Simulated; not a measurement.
## TiAl3: single-point calculation

TiAl3 (P4/mmm, 4 atoms in the cell), computed with DFT, LDA, plane waves, PAW, Ueff = 2 eV on Ti d, no spin polarisation.

The structure derives from a Materials Project entry. Figures and captions count atoms from 1; the log counts them from 0 in places.

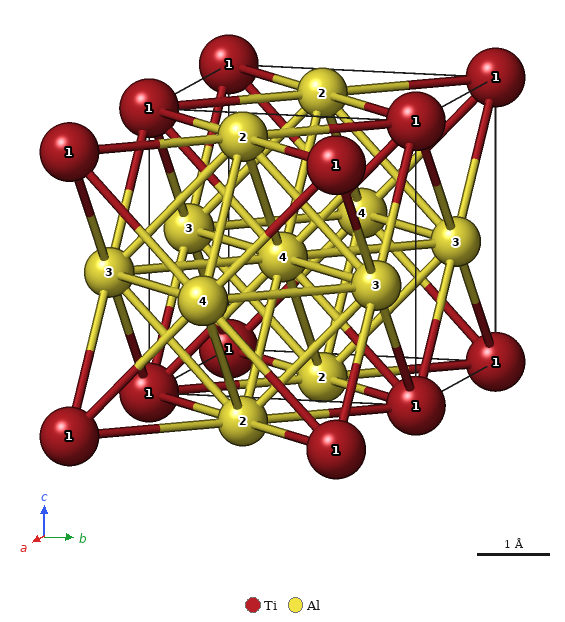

Fig. 1: The input geometry (ball-and-stick view of the cell of the calculation, repeated 2 × 1 × 1, seen slightly off an axis; atoms are numbered from 1 in the order of the input). Near neighbours in the crystal (not all of them lie inside the picture): Ti has 12 Al at 2.74 to 2.79 Å; Al has 8 Al at 2.74 to 2.79 Å and 4 Ti at 2.74 to 2.79 Å.

Input:
```yaml
crystal:
  lattice:
    - [3.8693779146, 0.0, 0.0]
    - [0.0, 3.8693779146, 0.0]
    - [0.0, 0.0, 4.0070832225]
  atoms:
    - { symbol: Ti, position: [0.0, 0.0, 0.0] }
    - { symbol: Al, position: [0.5, 0.5, 0.0] }
    - { symbol: Al, position: [0.5, 0.0, 0.5] }
    - { symbol: Al, position: [0.0, 0.5, 0.5] }
basis:
  ecutwfc: 420
kpoints:
  mp_grid: { grid: [14, 14, 14] }
hamiltonian:
  xc: lda
  hubbard: { sites: [{ species: Ti, l: d, u_eff: 2.0 }], double_counting: amf }
scf:
  occupations: { method: gaussian, width: 0.1 }
output:
  forces: true
  eigenvalues: true
  stress: true
```

Launch command:
```bash
dft run input.yaml --threads 1 --pin off --max-ram 2560MiB --backend cpu --events-out ev --progress --plain --runs-dir out
```

The program's output:
```
Ti: projections on atomic orbitals take those of the free atom [Ne] 3s2 3p6 3d2 4s2, of charge +0.00 (hamiltonian.pseudopotentials.projection_atoms); the dataset's partial waves leave at most 4.1e-7 of an orbital's norm unspanned inside its sphere
Al: projections on atomic orbitals take those of the free atom [Ne] 3s2 3p1, of charge +0.00 (hamiltonian.pseudopotentials.projection_atoms); the dataset's partial waves leave at most 3.3e-8 of an orbital's norm unspanned inside its sphere
Engine: dft, aarch64-unknown-linux-gnu
Pseudopotentials: kind: paw
Pseudopotential: Ti, paw, valence charge 12, recommended cutoff 420 eV (normal), Ti.paw
Pseudopotential: Al, paw, valence charge 3, recommended cutoff 420 eV (normal), Al.paw
Functional definition: SPW92
  exchange = slater_x
  correlation = pw_c
Crystal: 4 atoms, lattice volume = 59.994 Å³
Basis set: ecut = 420 eV, 1189 PW (Γ)
Bands: 15, of which v1, the nominal top of the filled ones, is band 11 counted from 1 (10 counted from 0)
Symmetry: 16 space group operations
Space group: P4/mmm (ITA 123), of the structure as read, at distance tolerance 3.9e-5 Å
k-points: 288 of 2744
Non-local potential: Ti, projectors of the file, l = 0: 3, l = 1: 2, l = 2: 3, l = 3: 1
Non-local potential: Al, projectors of the file, l = 0: 2, l = 1: 2, l = 2: 1
PAW form: soft (Blöchl's): semilocal exchange-correlation on the pseudo side does not see the compensation charge
PAW frozen core: Ti, regenerated for the run's functional, and the local potential with it (the file was generated under x = pbe(κ = 0.804, μ = 0.2195149727645171), c = pbe(β = 0.06672455060314922))
PAW frozen core: Al, regenerated for the run's functional, and the local potential with it (the file was generated under x = pbe(κ = 0.804, μ = 0.2195149727645171), c = pbe(β = 0.06672455060314922))
PAW one-centre angular grid: Ti, 590 points (default); XC on 64 Gauss nodes
PAW one-centre angular grid: Al, 110 points (default); XC on 64 Gauss nodes
Initial density: superposition of atomic densities (chi_scale 0.1, normalization cell, long waves kept (reshape's long-wave potential 0.00 eV rms))
Initial wavefunctions: pseudopotential atomic-orbital guess
Functional: x = slater, c = lda
SCF iter   1: F=—  HF=-3990.851026 eV  |F-HF|=—  |Δ(HF+E_count)|=         —  Δρ=2.93e-2  dr2=6.72e-1  ethr=3.10e-3  ⟨swp⟩=5.4  Hψ=24545  notcnv=0
preconditioner: auto → Kerker (q_TF=auto, 2.290 Å⁻¹)  [metal: Δε(μ)=0.002 eV  Ē_g=5.611 eV  σ=0.100 eV  W_gap=0.01  n_scr=14 (ndim 8)  ℏωp=17.3 eV  f_vac=0.000  D(μ)=2.28/eV (n_scr^D=18)]
SCF iter   2: F=—  HF=-3990.687237 eV  |F-HF|=—  |Δ(HF+E_count)|=   1.64e-1  Δρ=1.94e-2  dr2=3.02e-1  ethr=3.10e-3  ⟨swp⟩=1.5  Hψ=6776  notcnv=0
SCF iter   3: F=—  HF=-3990.571663 eV  |F-HF|=—  |Δ(HF+E_count)|=   1.16e-1  Δρ=5.34e-3  dr2=2.04e-2  ethr=1.44e-3  ⟨swp⟩=2.0  Hψ=7142  notcnv=0  defer=24
SCF iter   4: F=—  HF=-3990.571150 eV  |F-HF|=—  |Δ(HF+E_count)|=   5.13e-4  Δρ=5.12e-3  dr2=2.44e-2  ethr=9.74e-5  ⟨swp⟩=2.0  Hψ=8811  notcnv=0  defer=30
SCF iter   5: F=—  HF=-3990.567198 eV  |F-HF|=—  |Δ(HF+E_count)|=   3.95e-3  Δρ=3.03e-4  dr2=6.11e-5  ethr=9.74e-5  ⟨swp⟩=2.1  Hψ=6874  notcnv=0  defer=32
SCF iter   6: F=—  HF=-3990.567195 eV  |F-HF|=—  |Δ(HF+E_count)|=   2.76e-6  Δρ=5.09e-5  dr2=1.09e-6  ethr=2.91e-7  ⟨swp⟩=2.2  Hψ=6643  notcnv=0  defer=31
SCF iter   7: F=-3990.567195 eV  HF=-3990.567195 eV  |F-HF|=1.97e-8  |Δ(HF+E_count)|=   1.95e-7  Δρ=7.26e-6  dr2=3.51e-8  ethr=4.76e-10  ⟨swp⟩=5.4  Hψ=19643  notcnv=0
SCF 1 converged in 7 iterations: F = -3990.567195 eV  dr2 = 3.51e-8
  greatest PAW one-centre occupation: 0.999 electrons in one spin orbital (limit 2), on the Ti atom at site 0 (counted from 0), in its partial waves of l = 0
```

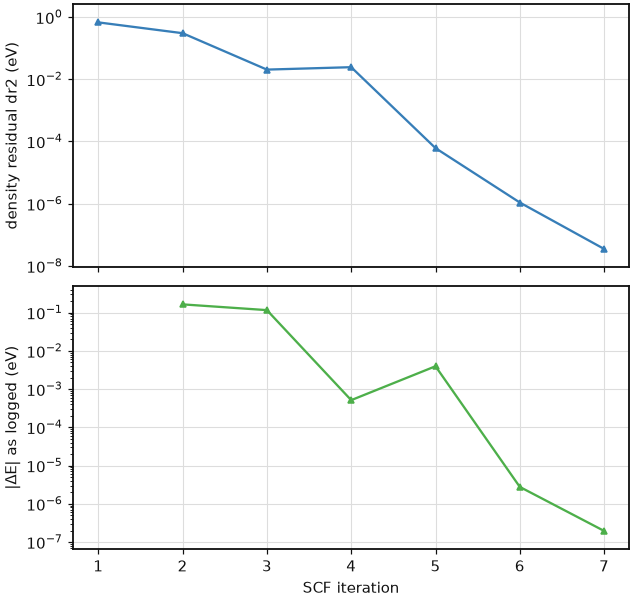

Fig. 2: Convergence of the self-consistent field: density residual dr2 and size of the energy change against the SCF iteration. The residual falls almost steadily, with no more than small rises.

```
SCF converged after 7 iterations
Free energy (F): -3990.567195 eV
Harris-Foulkes:  -3990.567195 eV  (|F-HF|=1.97e-8)
Internal energy: -3990.556126 eV  (E = F + TS)
E sigma→0 (E₀):  -3990.561660 eV
Entropy (-TS):   -0.011069 eV (-2.767 meV/atom)
Fermi energy:    10.600302 eV
--- Per-component energies (eV) ---
  E_band       = -140.196459
  E_kinetic    = 348.229996
  E_local      = -1177.073608  (includes V_loc(G=0)·N_el)
  E_nonlocal   = 46.946926
  E_hartree    = 520.471765
  E_xc         = -217.455503
  E_vxc        = -213.095844  (∫ρ·V_xc dr)
  E_hubbard    = -0.093366  (on-site DFT+U / exact-exchange correction)
  E_vhub       = -0.186741  (the Hubbard potential's part of the band-sum identity)
  E_paw        = -2330.687511  (= ΣΔE_a)
  E_vpaw       = -185.966673  (= ΣTr[D̂ρ^β])
  E_aug_tail   = 0.000093  (compensation charges beyond the density's cutoff)
  E_ewald      = -1181.388019
  E_core_change = 0.493100  (= ΣΔE_core)
  E_smearing   = -0.011069  (= −TS)
  E_closure    = -0.000000  (closes the sum)
  Σ components = -3990.567195   (vs F -3990.567195, Δ=0.00e0)
DFT+U double counting: amf (around mean field; hamiltonian.hubbard.double_counting)
--- Forces (eV/Å), atoms counted from 1 ---
  atom   1  Ti     0.00000000     0.00000000     0.00000000
  atom   2  Al    -0.00000000     0.00000000     0.00000000
  atom   3  Al     0.00000000     0.00000000     0.00000000
  atom   4  Al     0.00000000     0.00000000     0.00000000
  max |Σ_I F_I| component: 1.63e-30 eV/Å
--- Stress (GPa, compression-positive) ---
        1.316159       0.000000       0.000000
        0.000000       1.316159       0.000000
        0.000000       0.000000      -3.379555
  P = ⅓ Tr σ = -0.2491 GPa (-2.491 kbar)
--- Band table (eV; the first three rows and the last of 288) ---
  k-point 0: bands = ["-45.6012", "-22.2603", "-22.2129", "-22.2129", "-0.3551", "7.3999", "7.7518", "8.1081", "8.6378", "8.6378", "10.6464", "10.6464", "10.6889", "11.3432", "14.9363"]
  k-point 1: bands = ["-45.6012", "-22.2613", "-22.2129", "-22.2129", "-0.3067", "6.8684", "7.7827", "8.5032", "8.6226", "8.6226", "10.6760", "10.6760", "10.6990", "11.5471", "14.8260"]
  k-point 2: bands = ["-45.6011", "-22.2640", "-22.2127", "-22.2127", "-0.1623", "6.0299", "7.8732", "8.5809", "8.5809", "8.9984", "10.7274", "10.7637", "10.7637", "12.0522", "14.3197"]
  k-point 287: bands = ["-45.5983", "-22.2729", "-22.2344", "-22.2344", "5.3076", "5.3538", "5.3538", "5.5485", "7.0116", "7.1807", "7.1807", "10.8695", "12.0353", "12.2049", "13.4241"]
Occupation matrices written to [file]
```

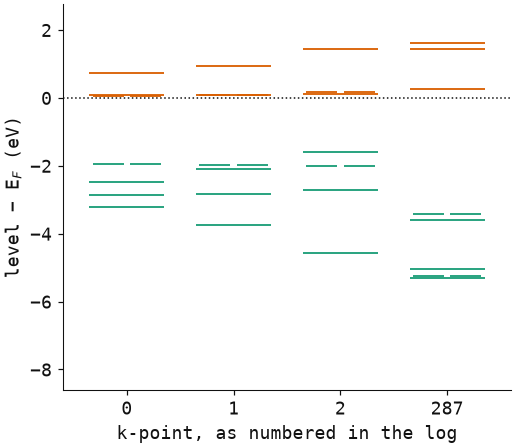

Fig. 3: Kohn–Sham levels near the Fermi level (dotted) at the few k-points that the log prints; levels within 0.02 eV of each other stand side by side. The system is metallic on the full mesh.

Results in brief:

| quantity | value |
| --- | --- |
| outcome | converged |
| space group (tolerance 0.01 Å) | P4/mmm (123) |
| electrons treated | 21 |
| free energy | −3990.5672 eV |
| Fermi energy | 10.600 eV |
| gap on the k-point mesh | none (metallic) |
| pressure | −0.25 GPa |
| largest force (length of the vector) | under 0.001 eV/Å |
| hardware | 1 thread of Arm Neoverse V2, 24 GiB of memory available, shared host |
| wall time | 18 s |
| peak memory | 0.71 GiB |

Notes:

Settings chosen away from the usual ones: hamiltonian.hubbard set to {"sites": [{"species": "Ti", "l": "d", "u_eff": 2.0}], "double_counting": "amf"}; hamiltonian.xc set to lda (from pbesol).
